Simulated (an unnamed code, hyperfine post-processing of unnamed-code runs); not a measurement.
# Reading the 7Li spectrum of Rb2LiFeF6

Calculated values: DFT, PBEsol+U, plane-wave PAW, default files (PAW set soft_2), collinear spin, scalar-relativistic (unnamed code), contact and point-dipole shifts scaled to 330 K with Θ = 0 K (a pure Curie law); spin-only moments, above the ordering temperature.

```
Rb Fe F Li
1.0
     2.94000    1.69741    9.59667
    -2.94000    1.69741    9.59667
     0.00000   -3.39482    9.59667
Rb Fe F Li
4 2 12 2
Direct
  0.87249 0.87249 0.87249
  0.12751 0.12751 0.12751
  0.71696 0.71696 0.71696
  0.28304 0.28304 0.28304
  0.50000 0.50000 0.50000
  0.00000 0.00000 0.00000
  0.80291 0.80291 0.27844
  0.27844 0.80291 0.80291
  0.80291 0.27844 0.80291
  0.72156 0.19709 0.19709
  0.19709 0.19709 0.72156
  0.19709 0.72156 0.19709
  0.39082 0.39082 0.84235
  0.84235 0.39082 0.39082
  0.39082 0.84235 0.39082
  0.15765 0.60918 0.60918
  0.60918 0.60918 0.15765
  0.60918 0.15765 0.60918
  0.59643 0.59643 0.59643
  0.40357 0.40357 0.40357
```

7Li MAS at 9.4 T (155.6 MHz), 20 kHz, 330 K; contact and dipolar shift alone, no orbital or quadrupolar part; lines under 1.5 % of the strongest are left out. NMR lines, with heights relative to the strongest:

```csv
position (ppm),intensity
-279.3,3.2
-150.7,10
-22.1,37
106.4,91
235.0,100
363.6,69
492.2,45
620.7,19
749.3,30
877.9,44
1006.5,31
1135.0,22
1263.6,28
1392.2,28
1520.7,19
1649.3,32
1777.9,15
1906.5,21
2035.0,23
2163.6,26
2292.2,22
2420.8,14
2549.3,7.9
2677.9,3.7
```

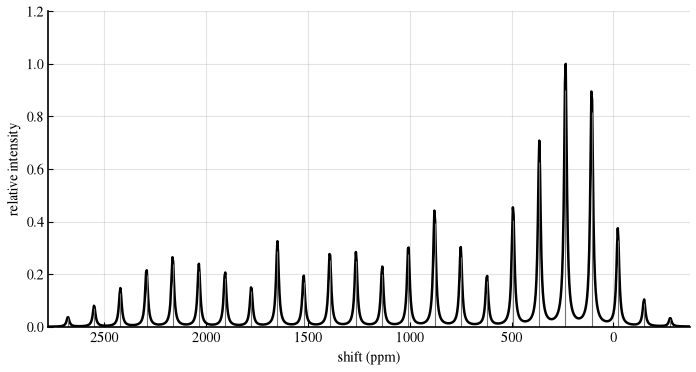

The NMR spectrum, broadened with Lorentzians of width 16 ppm; bars mark the lines.

Q: Find the isotropic shifts among the lines and assign them to the Li sites.

Sidebands are spaced by 129 ppm (the spinning rate over the resonance of 155.6 MHz). An isotropic line need not be the tallest: it is the area-weighted centre of its own family of sidebands, and the one that stays put when the rate is changed. Isotropic shifts: 878 ppm for atom 19 and the 1 atom equivalent to it (4 Fe through links of 84° (3) and 173° (3)), reduced anisotropy 1717 ppm.

The run (unnamed code, SCF and fields at the nuclei, PBEsol+U, spin-polarised, Rb2LiFeF6, 20 atoms, k-mesh 5×5×5, cutoff 420 eV) took 55 s on 4 threads of Arm Neoverse V1, shared host.

[Logs are printed without paths, hosts, clocks, repeated set-up lines and the standing remarks that a program may print on its own settings, such as how far it seeks lower states.]

[Hosts, paths, dates, database ids (printed as entryN), source tags and the programs' standing remarks are cut or masked in the printed files.]
